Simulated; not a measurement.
# BaMg2Pb2: a Mg atom hops into a vacancy

Aim: the barrier for Mg3 to jump 3.47 Å into the empty Mg site beside it, in one cell of BaMg2Pb2 with one Mg atom removed. The band relaxes its own ends first.

Program: an electronic-structure code. Level of theory: DFT PBE, plane waves, PAW, scalar-relativistic, no spin polarisation. These are calculated values, not measurements.

## Step 1: The starting structure

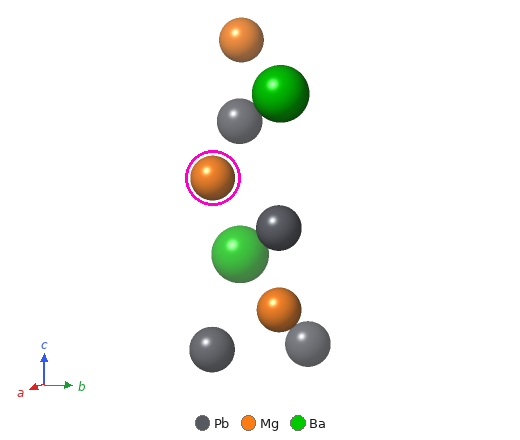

The starting structure, seen slightly off an axis (lead dark grey, magnesium orange, barium green). Each atom of the cell is drawn once, at one copy chosen for all pictures, so bonds across the cell's faces may be missing. Ringed: Mg3.

The empty site lies at (-2.47, 2.45, -0.02) Å, and Mg3 starts at (-0.02, -0.01, -0.02) Å. All atoms were shaken by about 0.02 Å to break the symmetry.

As a file:

```xyz
9
Lattice="4.9852 0.0000 0.0000 0.0000 4.9852 0.0000 0.0000 0.0000 12.0743" Properties=species:S:1:pos:R:3 pbc="T T T"
Pb    0.0084    2.4750   10.4600
Pb    2.5152   -0.0225    1.6186
Mg   -0.0189   -0.0099   -0.0192
Mg    0.0027    2.4819    7.6004
Mg    2.4988    0.0372    4.4563
Ba    0.0013    2.5403    3.0762
Ba    2.5006   -0.0097    9.0389
Pb    0.0144   -0.0193    6.0691
Pb    2.5108    2.5285    6.0597
```

## Step 2: The band

crystal.atoms is the first end and neb.final_atoms the second, which differs in Mg3 alone.

File input.yaml:

```yaml
crystal:
  lattice:
    - [4.985245, 0.0, 0.0]
    - [0.0, 4.985245, 0.0]
    - [0.0, 0.0, 12.074263]
  atoms:
    - { symbol: Pb, position: [0.00168454, 0.49647325, 0.86630379] }
    - { symbol: Pb, position: [0.50453559, -0.00451202, 0.13405128] }
    - { symbol: Mg, position: [-0.00379418, -0.00199406, -0.00159042] }
    - { symbol: Mg, position: [0.00053565, 0.49784031, 0.62947264] }
    - { symbol: Mg, position: [0.50123306, 0.00745485, 0.36907533] }
    - { symbol: Ba, position: [0.0002639, 0.50955511, 0.25477241] }
    - { symbol: Ba, position: [0.50159124, -0.00193737, 0.74861163] }
    - { symbol: Pb, position: [0.00287942, -0.00387131, 0.50264872] }
    - { symbol: Pb, position: [0.50363648, 0.50719922, 0.50187323] }
kpoints:
  mp_grid: { grid: [3, 3, 1] }
magnetization:
  spin_polarized: false
scf:
  occupations: { method: gaussian, width: 0.1 }
hamiltonian:
  pseudopotentials: { kind: paw }
  xc: pbe
basis:
  ecutwfc: 420
neb:
  images: 3
  relax_end_points: true
  climbing: true
  f_tol: 0.05
  max_iterations: 40
  order_check: false
  final_atoms:
    - { symbol: Pb, position: [0.00168454, 0.49647325, 0.86630379] }
    - { symbol: Pb, position: [0.50453559, -0.00451202, 0.13405128] }
    - { symbol: Mg, position: [-0.49485734, 0.49238636, -0.0013742] }
    - { symbol: Mg, position: [0.00053565, 0.49784031, 0.62947264] }
    - { symbol: Mg, position: [0.50123306, 0.00745485, 0.36907533] }
    - { symbol: Ba, position: [0.0002639, 0.50955511, 0.25477241] }
    - { symbol: Ba, position: [0.50159124, -0.00193737, 0.74861163] }
    - { symbol: Pb, position: [0.00287942, -0.00387131, 0.50264872] }
    - { symbol: Pb, position: [0.50363648, 0.50719922, 0.50187323] }
```

Run with:

```bash
dft run input.yaml --threads 4 --pin off --max-ram 8192MiB --backend cpu --events-out ev --progress --plain --runs-dir out
```

The log of the run, shortened:

```text
Warning: neb: disabling space-group detection — the band's intermediate images generally break the endpoint symmetry, so no spatial operation reduces the k-mesh or symmetrises the density, except that a semilocal band can use its path's symmetry ahead of convergence; time reversal is [...]
Warning: RAYON_NUM_THREADS=4 ignored (pool sized by the plan → 4); use --threads N
[...]
Pseudopotentials: kind: paw
Pseudopotential: Pb, paw, valence charge 14, recommended cutoff 420 eV (normal), Pb.paw
Pseudopotential: Mg, paw, valence charge 10, recommended cutoff 420 eV (normal), Mg.paw
Pseudopotential: Ba, paw, valence charge 10, recommended cutoff 420 eV (normal), Ba.paw
Functional definition: PBE
[...]
parallel-image band execution: 3 concurrent image workers
NEB image 0
Crystal: 9 atoms, lattice volume = 300.078 Å³
Basis set: ecut = 420 eV, 5893 PW (Γ), exchange–correlation on 72×72×162 points (8 copies of the dense FFT grid, shifted against one another)
Bands: 64, of which v1, the nominal top of the filled ones, is band 53 counted from 1 (52 counted from 0)
Symmetry: 1 space group operations
k-points: 5 of 9 (time reversal used)
[...]
SCF iter   1: F=—  HF=-65298.423339 eV  |F-HF|=—  |Δ(HF+E_count)|=         —  Δρ=2.77e-3  dr2=2.10e-1  ethr=1.77e-3  ⟨swp⟩=11.8  Hψ=1692  notcnv=0
[...]
NSCF: frozen V_eff on 5 k-points
NEB image 4
[...]
NSCF: frozen V_eff on 5 k-points
NEB end point (image 0): max|allowed force component| = 6.065e-1 eV/Å (the criterion of neb.relax_end_points is 1.000e-2)
NEB end point (image 4): max|allowed force component| = 6.058e-1 eV/Å (the criterion of neb.relax_end_points is 1.000e-2)
NEB image 0, for its relaxation
[...]
NEB image 0, for its relaxation
[...]
NEB image 0, for its relaxation
[...]
NEB image 0, for its relaxation
SCF iter   1: F=—  HF=-65298.713746 eV  |F-HF|=—  |Δ(HF+E_count)|=         —  Δρ=9.64e-4  dr2=1.28e-2  ethr=4.71e-5  ⟨swp⟩=6.2  Hψ=758  notcnv=0  defer=25
[...]
```

## Step 3: More of the same log

The log, continued, shortened:

```text
SCF iter   2: F=—  HF=-65298.712946 eV  |F-HF|=—  |Δ(HF+E_count)|=   8.00e-4  Δρ=5.99e-4  dr2=7.35e-3  ethr=1.20e-5  ⟨swp⟩=1.0  Hψ=370  notcnv=0  defer=25
[...]
NEB image 0, for its relaxation
[...]
NEB image 0, for its relaxation
[...]
NEB image 0, for its relaxation
[...]
NEB image 0, for its relaxation
[...]
NEB image 0
[...]
NSCF: frozen V_eff on 5 k-points
NEB end point (image 0): relaxed in 53 SCF iterations, 0.304686 eV lower, largest move of an atom 0.313 Å; not tested for a saddle point
NEB image 4, for its relaxation
[...]
NEB image 4, for its relaxation
[...]
NEB image 4, for its relaxation
[...]
NEB image 4, for its relaxation
[...]
NEB image 4, for its relaxation
[...]
SCF iter   5: F=—  HF=-65298.714271 eV  |F-HF|=—  |Δ(HF+E_count)|=   9.18e-7  Δρ=5.89e-6  dr2=3.88e-7  ethr=5.62e-9  ⟨swp⟩=3.0  Hψ=569  notcnv=0  defer=22
```

## Step 4: More of the same log

Output, continued, shortened:

```text
SCF iter   6: F=-65298.714271 eV  HF=-65298.714271 eV  |F-HF|=2.78e-8  |Δ(HF+E_count)|=   2.06e-9  Δρ=1.71e-6  dr2=4.58e-8  ethr=9.43e-11  ⟨swp⟩=5.8  Hψ=1413  notcnv=0
[...]
NEB image 4, for its relaxation
[...]
NEB image 4, for its relaxation
[...]
NEB image 4, for its relaxation
[...]
NEB image 4
[...]
NSCF: frozen V_eff on 5 k-points
NEB end point (image 4): relaxed in 55 SCF iterations, 0.305547 eV lower, largest move of an atom 0.330 Å; not tested for a saddle point
NEB image 1
[...]
NEB image 2
[...]
NEB image 3
[...]
SCF iter   9: F=-65296.692660 eV  HF=-65296.692660 eV  |F-HF|=9.49e-9  |Δ(HF+E_count)|=   4.76e-9  Δρ=1.54e-6  dr2=1.79e-8  ethr=9.43e-11  ⟨swp⟩=5.2  Hψ=1152  notcnv=0
[...]
NEB iter   1: max|band force component| = 5.316e0 eV/Å  barrier→ = 4.7378 eV  barrier← = 4.7395 eV  Δτ_max = 0.1990 Å  (48 SCF iters)
[...]
      4    4.4408     -0.001665                                 —
  climbing-image geometry (image 2):
  cell:  # Å, volume = 300.0776 Å³
    - [4.985245, 0.0, 0.0]
    - [0.0, 4.985245, 0.0]
    - [0.0, 0.0, 12.074263]
  atoms:
    - { symbol: Pb, position: [0.1043661725912637, 0.5945984701356967, 0.8977383078077447] }
    - { symbol: Pb, position: [0.40273129184924955, -0.09128734827298876, 0.10497928405157157] }
    - { symbol: Mg, position: [-0.24843546972982725, 0.25032197865985517, -0.0005170553393289459] }
    - { symbol: Mg, position: [0.010727399327091615, 0.5068308229514783, 0.6545021174778457] }
    - { symbol: Mg, position: [0.49239388322419797, -0.006988561451094127, 0.3477413928412233] }
    - { symbol: Ba, position: [-0.008474229071623233, 0.4937386911003778, 0.25525416333895745] }
    - { symbol: Ba, position: [0.5104615287621675, 0.006092152755239518, 0.7444220906704667] }
    - { symbol: Pb, position: [-0.005267063419129294, 0.006257809049115375, 0.5005329325589828] }
    - { symbol: Pb, position: [0.5085306064666093, 0.49383417507231975, 0.5006734865925363] }
```

It took 1.7 min on 4 threads of Arm Neoverse V2, shared host; peak memory 1.1 GiB.

## Step 5: What the band shows

Images 0 and 4 are the ends. Energies count from image 0; the path length is the program's own measure over all atoms.

```
image  path (Å)  energy (eV)     Mg3 x y z (Å)  band force (eV/Å)
    0     0.000       0.0000  -0.02 -0.04 0.01                  -
    1     1.057       0.1606   -0.51 0.51 0.00              0.022
   2*     2.113       0.6205  -1.24 1.25 -0.01              0.038
    3     3.277       0.1120   -2.03 2.04 0.00              0.008
    4     4.441      -0.0017   -2.55 2.57 0.01                  -
```

The star marks the climbing image.

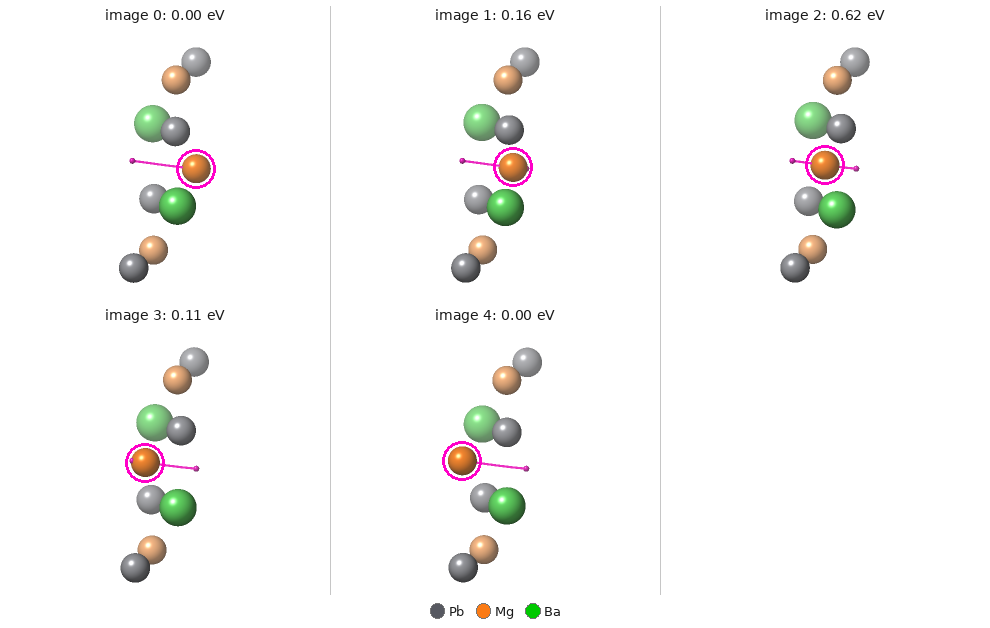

Snapshots along the band, viewed from a free direction. Ringed: Mg3. The magenta line is the track of the ringed atom over the whole band, with dots at its ends. Each atom of the cell is drawn once, at one copy chosen for all pictures, so bonds across the cell's faces may be missing; the others are paled.

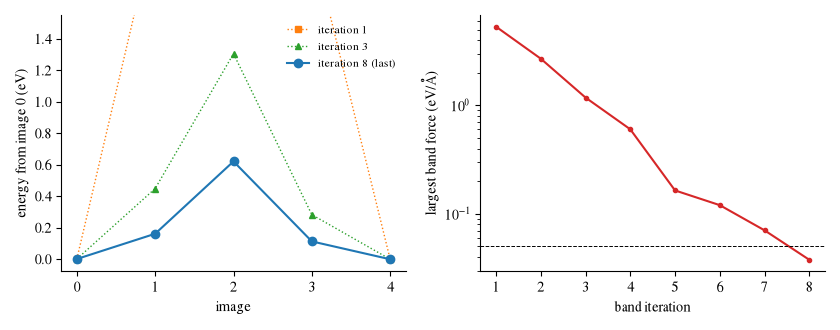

Left: energy of each image for early iterations and the last one (lines only join the points; early values far above the last band run off the scale). Right: the largest band force by iteration, with the threshold dashed.

The top of the band by iteration:

```
iteration  highest image above image 0 (eV)  largest band force (eV/Å)
        1                            4.7378                      5.316
        2                            2.3133                      2.694
        3                            1.3052                      1.180
        4                            0.8211                      0.601
        5                            0.6461                      0.164
        6                            0.6313                      0.120
        7                            0.6217                      0.070
        8                            0.6205                      0.038
```

Positions of all images (Å):

```xyz
9
Lattice="4.985 0.000 0.000 0.000 4.985 0.000 0.000 0.000 12.074" Properties=species:S:1:pos:R:3 pbc="T T T" image=0 dE=0.0000
Pb    0.055    2.455   10.760
Pb    2.475    0.087    1.328
Mg   -0.019   -0.042    0.007
Mg    0.032    2.469    7.846
Mg    2.484    0.045    4.242
Ba   -0.008    2.500    2.917
Ba    2.503   -0.022    9.173
Pb   -0.010   -0.026    6.044
Pb    2.522    2.534    6.043
9
Lattice="4.985 0.000 0.000 0.000 4.985 0.000 0.000 0.000 12.074" Properties=species:S:1:pos:R:3 pbc="T T T" image=1 dE=0.1606
Pb    0.346    2.886   10.865
Pb    2.101   -0.298    1.236
Mg   -0.508    0.511   -0.001
Mg    0.099    2.546    7.894
Mg    2.440   -0.083    4.203
Ba   -0.102    2.500    2.956
Ba    2.501    0.098    9.116
Pb   -0.029    0.033    6.045
Pb    2.572    2.426    6.045
9
Lattice="4.985 0.000 0.000 0.000 4.985 0.000 0.000 0.000 12.074" Properties=species:S:1:pos:R:3 pbc="T T T" image=2 dE=0.6205
Pb    0.520    2.964   10.840
Pb    2.008   -0.455    1.268
Mg   -1.239    1.248   -0.006
Mg    0.053    2.527    7.903
Mg    2.455   -0.035    4.199
Ba   -0.042    2.461    3.082
Ba    2.545    0.030    8.988
Pb   -0.026    0.031    6.044
Pb    2.535    2.462    6.045
9
Lattice="4.985 0.000 0.000 0.000 4.985 0.000 0.000 0.000 12.074" Properties=species:S:1:pos:R:3 pbc="T T T" image=3 dE=0.1120
Pb    0.381    2.759   10.854
Pb    2.232   -0.359    1.236
Mg   -2.027    2.044    0.005
Mg    0.078    2.577    7.886
Mg    2.413   -0.063    4.205
Ba    0.011    2.383    2.956
Ba    2.619   -0.006    9.130
Pb   -0.057    0.064    6.044
Pb    2.547    2.450    6.045
9
Lattice="4.985 0.000 0.000 0.000 4.985 0.000 0.000 0.000 12.074" Properties=species:S:1:pos:R:3 pbc="T T T" image=4 dE=-0.0017
Pb   -0.054    2.361   10.764
Pb    2.635    0.070    1.327
Mg   -2.554    2.570    0.006
Mg   -0.029    2.419    7.847
Mg    2.571    0.045    4.244
Ba    0.018    2.536    2.907
Ba    2.465   -0.010    9.178
Pb    0.070   -0.062    6.046
Pb    2.463    2.537    6.044
```

## Step 6: Summary of results

```
                    quantity                                                                   value
      relaxation of the ends  0.305 eV lower, moves up to 0.31 Å; 0.306 eV lower, moves up to 0.33 Å
            barrier forwards                                                                 0.62 eV
           barrier backwards                                                                 0.62 eV
second end relative to first                                                               -0.002 eV
               highest image                                                   2 of 0 to 4, climbing
             band iterations                                                                       8
```

What this shows: Along this path the system climbs 0.62 eV from the first end (24 kT at 300 K), which at an assumed attempt frequency of 10^13 s⁻¹ means a rate near 10^3 s⁻¹. Both ends agree in energy to 2 meV. The input switches the test of curvatures off, so the top was not shown to be a first-order saddle. In 9 atoms the vacancy feels its images, and neither cell size nor mesh was tested. The k-mesh is coarse.
